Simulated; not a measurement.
H2: geometry relaxation

- system: H2
- method: RKS PBE0-D4/def2-TZVP

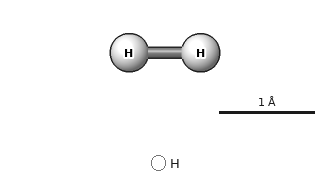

**Figure 1.** The starting structure (ball-and-stick view, seen on its broad side). Bond lengths as drawn: H–H 0.75 Å.

**The input**
```yaml
crystal:
  periodic: [false, false, false]
  atoms:
    - {symbol: H, position_ang: [-2.057512, -0.033975, -1.295021]}
    - {symbol: H, position_ang: [-2.381180, -0.223167, -0.645575]}
basis:
  gaussian: {orbitals: def2-TZVP}
hamiltonian: {xc: pbe0, dispersion: d4}
relax: {f_tol: 0.005, max_steps: 200}
```

Command:
```bash
dft run in.yaml --threads 8 --pin off --events-out ev --progress --plain --max-ram 19148MiB
```

**Output**
```
Functional definition: PBE0
  name "PBE0"
  cite "Adamo & Barone, J. Chem. Phys. 110, 6158 (1999) doi:10.1063/1.478522"
  cite "Perdew, Burke & Ernzerhof, Phys. Rev. Lett. 77, 3865 (1996) doi:10.1103/PhysRevLett.77.3865"
  parent pbe
  parameter a = 0.25
  parameter kappa = 0.804
  parameter beta = 0.06672455060314922
  exchange = (1 - a)*pbe_x(kappa = kappa, mu = beta*pi^2/3) + a*exact_x
  correlation = pbe_c(beta = beta)
88 factors; their error is unknown
mean field evaluation 1: about -31.7051 eV, gradient 5.0e0 eV
mean field evaluation 2: about -31.7886 eV, gradient 7.3e-1 eV
mean field evaluation 4: about -31.7884 eV, gradient 5.9e-2 eV
mean field evaluation 8: about -31.7884 eV, gradient 1.7e-5 eV
mean field -31.78839640 eV, -1.1682020208 hartree, gradient 1.7e-5 eV, S^2 0.000000; 0 other end points of the search recorded, 0 dependent functions left out
the calculation of the forces begins
reference -31.78841229 eV, -1.1682026046 hartree; 1, 1 occupied and 11, 11 virtual orbitals, 88 factors
relax step   1: F+E_penalty+E_count = -31.79000428 eV  Δ(F+E_penalty+E_count) = +0.000e0 eV  max|allowed force component| = 1.166e-1 eV/Å  Δτ_max = 0.0000 Å  (15 SCF iters, accepted)
these checks for a lower state are left out or cut short: starts, cluster_reference, orbital_swaps, neighbouring_geometries, increment
88 factors; their error is unknown
mean field evaluation 16: about -31.7887 eV, gradient 8.2e-6 eV
mean field -31.78865265 eV, -1.1682114377 hartree, gradient 8.2e-6 eV, S^2 0.000000; 0 other end points of the search recorded, 0 dependent functions left out
the calculation of the forces begins
reference -31.78866851 eV, -1.1682120206 hartree; 1, 1 occupied and 11, 11 virtual orbitals, 88 factors
relax step   2: F+E_penalty+E_count = -31.79025921 eV  Δ(F+E_penalty+E_count) = -2.549e-4 eV  max|allowed force component| = 2.191e-3 eV/Å  Δτ_max = 0.0019 Å  (18 SCF iters, accepted)
88 factors; their error is unknown
mean field -31.78865265 eV, -1.1682114377 hartree, gradient 8.1e-6 eV, S^2 0.000000; 1 other end points of the search recorded, 0 dependent functions left out
the calculation of the forces begins
reference -31.78866851 eV, -1.1682120206 hartree; 1, 1 occupied and 11, 11 virtual orbitals, 88 factors
Total energy: -31.79027507 eV, -1.1682710607 hartree
Atom 0 at    -2.058311    -0.034442    -1.293418 Å, force    -0.001092    -0.000638     0.002191 eV/Å
Atom 1 at    -2.380381    -0.222700    -0.647178 Å, force     0.001092     0.000638    -0.002191 eV/Å
Dipole moment:     0.000000     0.000000    -0.000000 e Å
```

**Trajectory as extended XYZ (Å, eV, eV/Å), 2 frames, from step=1 to step=2**
```
2
Properties=species:S:1:pos:R:3:forces:R:3 step=1 energy=-31.79000
H    -2.0575   -0.0340   -1.2950   -0.0581  -0.0340   0.1166
H    -2.3812   -0.2232   -0.6456    0.0581   0.0340  -0.1166
2
Properties=species:S:1:pos:R:3:forces:R:3 step=2 energy=-31.79026
H    -2.0583   -0.0344   -1.2934   -0.0011  -0.0006   0.0022
H    -2.3804   -0.2227   -0.6472    0.0011   0.0006  -0.0022
```

**Results in brief**

| quantity | value |
| --- | --- |
| outcome | converged |
| total energy | −31.7903 eV |
| mean-field energy | −31.7887 eV |
| dispersion energy | −0.0016 eV |
| SCF solution under orbital rotations | stable |
| largest force (length of the vector) at the end | 0.003 eV/Å |
| dipole moment | 0.00 D |
| hardware | 8 threads of Arm Neoverse V1, 23 GiB of memory available, shared host |
| peak memory | 0.59 GiB |

Cost: the PBE0-D4/def2-TZVP relaxation behind this (2 atoms in its input) took 0.15 s of wall time on 8 threads of Arm Neoverse V1. The machine was shared with other jobs. The program was a development build.
